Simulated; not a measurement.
# GeH5NO: single points with varied inputs, part 2 of 2

Gaussian basis; the settings change from run to run. The steps go on from the part before.

## (9) LC-wPBE/pcseg-2

Options: charge -1, multiplicity 2.

Contents of in.yaml:

```yaml
crystal:
  periodic: [false, false, false]
  atoms:
    - {symbol: N, position_ang: [-1.031814, 0.492503, -0.794502]}
    - {symbol: Ge, position_ang: [0.497147, 0.055430, 0.087819]}
    - {symbol: O, position_ang: [0.294802, -1.658247, 0.524467]}
    - {symbol: H, position_ang: [-1.853929, 0.655504, -0.233380]}
    - {symbol: H, position_ang: [-0.943181, 1.208529, -1.499197]}
    - {symbol: H, position_ang: [0.748963, 0.819478, 1.410916]}
    - {symbol: H, position_ang: [1.655784, 0.242655, -0.906814]}
    - {symbol: H, position_ang: [0.724425, -1.872950, 1.354790]}
basis:
  gaussian: {orbitals: pcseg-2}
total_charge: -1
magnetization: {spin_polarized: true, initial_magnetization: 1}
hamiltonian: {xc: {name: LC-wPBE}}
output: {forces: true}
```

Launch:

```bash
$ dft run in.yaml --threads 2 --pin off --events-out ev --progress --plain --max-ram 4352MiB
```

The program printed:

```text
Functional definition: LC-wPBE
  name "LC-wPBE"
  cite "Vydrov & Scuseria, J. Chem. Phys. 125, 234109 (2006) doi:10.1063/1.2409292"
  cite "Heyd & Scuseria, J. Chem. Phys. 120, 7274 (2004) doi:10.1063/1.1668634"
  cite "Ernzerhof & Perdew, J. Chem. Phys. 109, 3313 (1998) doi:10.1063/1.476928"
  cite "Perdew, Burke & Ernzerhof, Phys. Rev. Lett. 77, 3865 (1996) doi:10.1103/PhysRevLett.77.3865"
  parent pbe
  parameter omega = 0.4/bohr
  exchange = pbe_x_sr(omega) + exact_x_lr(omega)
  correlation = pbe_c
938 factors; their error is unknown
303 factors; integrals over basis functions are off by at most 2.5e-5 eV
mean field evaluation 1: about -60125.6619 eV, gradient 3.1e1 eV
mean field evaluation 2: about -60125.8916 eV, gradient 3.1e1 eV
mean field evaluation 4: about -60129.1894 eV, gradient 1.5e0 eV
mean field evaluation 8: about -60129.2252 eV, gradient 2.4e-1 eV
mean field evaluation 16: about -60129.1946 eV, gradient 2.3e-2 eV
mean field evaluation 32: about -60129.1950 eV, gradient 1.8e-4 eV
mean field evaluation 64: about -60128.6423 eV, gradient 3.7e0 eV
mean field -60129.22054980 eV, -2209.7080981557 hartree, gradient 3.9e-6 eV, S^2 0.752837; 12 other end points of the search recorded, 0 dependent functions left out
the calculation of the forces begins
reference -60129.22054981 eV, -2209.7080981561 hartree; 27, 26 occupied and 146, 147 virtual orbitals, 938 factors
Total energy: -60129.22054981 eV, -2209.7080981561 hartree
Atom 0 at    -1.031814     0.492503    -0.794502 Å, force    -0.864117     0.062767    -0.552517 eV/Å
Atom 1 at     0.497147     0.055430     0.087819 Å, force     1.556318    -0.253902     1.088254 eV/Å
Atom 2 at     0.294802    -1.658247     0.524467 Å, force    -1.271373    -0.113550    -1.269477 eV/Å
Atom 3 at    -1.853929     0.655504    -0.233380 Å, force     0.087312    -0.067406    -0.054654 eV/Å
Atom 4 at    -0.943181     1.208529    -1.499197 Å, force     0.048705    -0.049872     0.251172 eV/Å
Atom 5 at     0.748963     0.819478     1.410916 Å, force    -0.145577     0.247435    -0.314593 eV/Å
Atom 6 at     1.655784     0.242655    -0.906814 Å, force    -0.120992     0.158693    -0.057848 eV/Å
Atom 7 at     0.724425    -1.872950     1.354790 Å, force     0.709725     0.015836     0.909664 eV/Å
Dipole moment:    -0.596488     1.087849    -0.598688 e Å
```

It took 25 s on 2 threads of Arm Neoverse V1, shared host; peak memory 0.48 GiB.

Largest force 1.916 eV/Å, ⟨S²⟩ 0.753.

## (10) RPBE/6-31G*

This run has multiplicity 3, restricted open-shell orbitals, high accuracy.

Edit in.yaml of step 9 so:

```diff
@@ -12,6 +12,6 @@
 basis:
-  gaussian: {orbitals: pcseg-2}
-total_charge: -1
-magnetization: {spin_polarized: true, initial_magnetization: 1}
-hamiltonian: {xc: {name: LC-wPBE}}
+  gaussian: {orbitals: "6-31G*"}
+magnetization: {spin_polarized: false, initial_magnetization: 2}
+hamiltonian: {xc: {name: RPBE}}
+accuracy: high
 output: {forces: true}
```

Same command.

The program printed:

```text
Functional definition: RPBE
  name "RPBE"
  cite "Hammer, Hansen & Nørskov, Phys. Rev. B 59, 7413 (1999) doi:10.1103/PhysRevB.59.7413"
  cite "Perdew, Burke & Ernzerhof, Phys. Rev. Lett. 77, 3865 (1996) doi:10.1103/PhysRevLett.77.3865"
  parameter kappa = 0.804
  parameter beta = 0.06672455060314922
  exchange = rpbe_x(kappa = kappa, mu = beta*pi^2/3)
  correlation = pbe_c(beta = beta)
1584 factors; integrals over basis functions are off by at most 4.0e-9 eV
mean field evaluation 1: about -60106.0830 eV, gradient 8.1e1 eV
mean field evaluation 2: about -60106.0817 eV, gradient 8.1e1 eV
mean field evaluation 4: about -60112.5755 eV, gradient 4.9e1 eV
mean field evaluation 8: about -60118.2264 eV, gradient 2.2e1 eV
mean field evaluation 16: about -60120.4567 eV, gradient 1.1e-4 eV
mean field evaluation 32: about -60120.2436 eV, gradient 4.2e0 eV
mean field evaluation 64: about -60120.4405 eV, gradient 7.1e-1 eV
mean field evaluation 96: about -60096.0368 eV, gradient 3.3e1 eV
mean field evaluation 128: about -60119.6565 eV, gradient 4.6e0 eV
mean field -60120.45666463 eV, -2209.3860313162 hartree, gradient 1.1e-8 eV, S^2 2.000000; 10 other end points of the search recorded, 0 dependent functions left out
the calculation of the forces begins
reference -60120.45666929 eV, -2209.3860314873 hartree; 27, 25 occupied and 48, 50 virtual orbitals, 1584 factors
Total energy: -60120.45666929 eV, -2209.3860314873 hartree
Atom 0 at    -1.031814     0.492503    -0.794502 Å, force    -1.534106    -0.259236    -0.343417 eV/Å
Atom 1 at     0.497147     0.055430     0.087819 Å, force     3.763249     1.927495     0.294141 eV/Å
Atom 2 at     0.294802    -1.658247     0.524467 Å, force    -2.212598    -2.035530    -1.127706 eV/Å
Atom 3 at    -1.853929     0.655504    -0.233380 Å, force    -1.290126    -0.246120     0.381119 eV/Å
Atom 4 at    -0.943181     1.208529    -1.499197 Å, force     0.270151     0.457951    -0.631188 eV/Å
Atom 5 at     0.748963     0.819478     1.410916 Å, force    -0.223068     0.274215     0.270576 eV/Å
Atom 6 at     1.655784     0.242655    -0.906814 Å, force     0.256617    -0.111160    -0.049153 eV/Å
Atom 7 at     0.724425    -1.872950     1.354790 Å, force     0.969881    -0.007616     1.205628 eV/Å
Dipole moment:    -0.458506     0.205788     0.062786 e Å
```

Wall time 17 s (2 threads of Arm Neoverse V1, shared host).

Largest force 4.238 eV/Å, dipole 2.43 D.

## (11) All runs side by side

| level | charge | multiplicity | geometry | functions | energy (eV) | time |
| --- | --- | --- | --- | --- | --- | --- |
| wB97X/6-31G* | 0 | 1 | relaxed, point charge | 75 | -60129.638 | 4.1 s |
| PBE-QIDH/def2-SVPD | -1 | 2 | relaxed | 121 | -60105.083 | 28 s |
| HF/cc-pVTZ-DK | -1 | 2 | relaxed | 173 | -60664.342 | 41 s |
| B97/def2-TZVP | 0 | 1 | shaken | 140 | -60134.992 | 4.3 s |
| B97/aug-cc-pVDZ | 1 | 2 | shaken | 127 | -60123.277 | 15 s |
| r2SCANh/STO-3G | 1 | 2 | relaxed | 33 | -59431.002 | 5 s |
| PBEsol/cc-pVDZ | 0 | 1 | relaxed, point charge | 80 | -60070.151 | 1.1 s |
| LC-wPBE/pcseg-2 | -1 | 2 | relaxed | 173 | -60129.221 | 25 s |
| RPBE/6-31G* | 0 | 3 | relaxed | 75 | -60120.457 | 17 s |

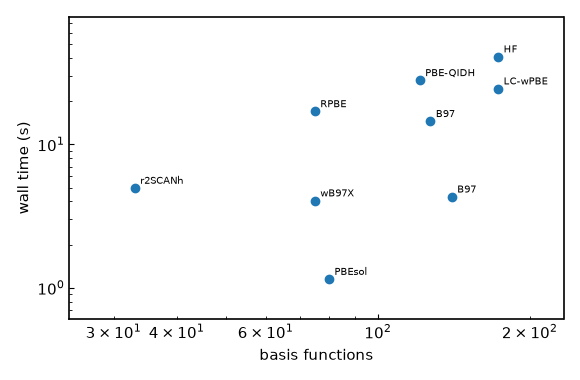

Wall time against the number of basis functions (shared host).

## (12) Summary of results

The summary covers parts 1 to 2.

| quantity | value |
| --- | --- |
| runs | 9 |
| quickest | PBEsol/cc-pVDZ, 1.1 s |
| slowest | HF/cc-pVTZ-DK, 41 s |

The runs differ in state or geometry as well as level, so their energies can't be set against each other. HF/cc-pVTZ-DK took 36 times as long as PBEsol/cc-pVDZ. The jobs differ in tasks and options as well as level.
